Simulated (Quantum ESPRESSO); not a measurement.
# Bands of BaAlGeH along high-symmetry lines

BaAlGeH in the trigonal space group P3m1; a = 4.345 Å and c = 5.216 Å. The bands below were computed with PBEsol in Quantum ESPRESSO (a plane-wave cutoff of 952 eV). Dots are the computed points. Zero is the top of the valence band.

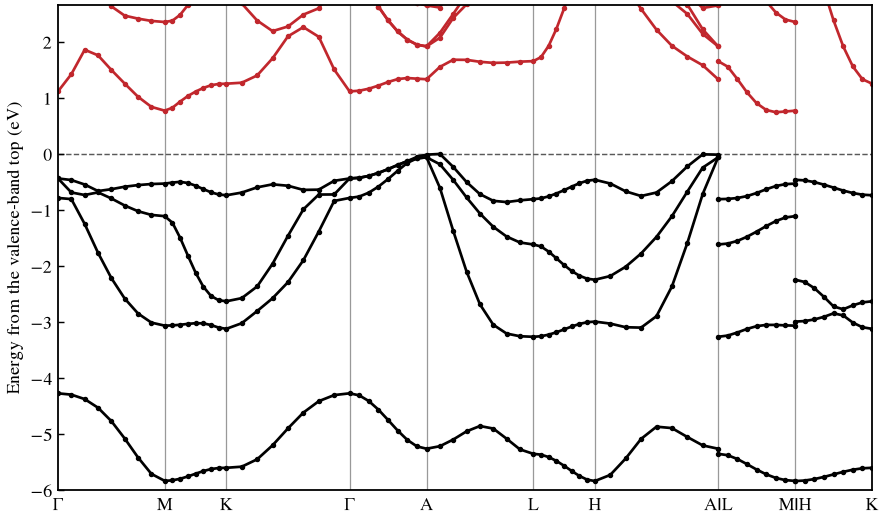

Along this path the valence-band top lies between A and L (about 12 % of the way from A) and the conduction-band bottom between M and L (about 25 % of the way from M). That makes an indirect gap of 0.74 eV. Vertical transitions start at 1.30 eV, between M and L (about 13 % of the way from M). Another maximum, between A and H (about 12 % of the way from A), lies only 7 meV lower. The uppermost set of filled bands, three in number, spans 3.3 eV on these lines. A gap of 1.0 eV parts them from the next set. PBEsol as a rule gives too small a gap, so the measured one is probably larger. The run leaves out spin–orbit coupling, which splits some of these bands by up to a few tenths of an eV.

Wall times in the study that this comes from, which may hold more runs than are used here (Quantum ESPRESSO's pw.x, PBEsol, BaAlGeH, 4 atoms, cutoff 70 Ry), all on 4 MPI ranks of Arm Neoverse V1, shared host:

| run | k-mesh | wall time |
| --- | --- | --- |
| SCF | 6×6×4 | 15 s |
| bands at fixed density | – | 15 s |

Each time is that of one step. Some steps read the files of earlier runs, which need not all be listed here.

[This study's Quantum ESPRESSO runs used version 7.5.]
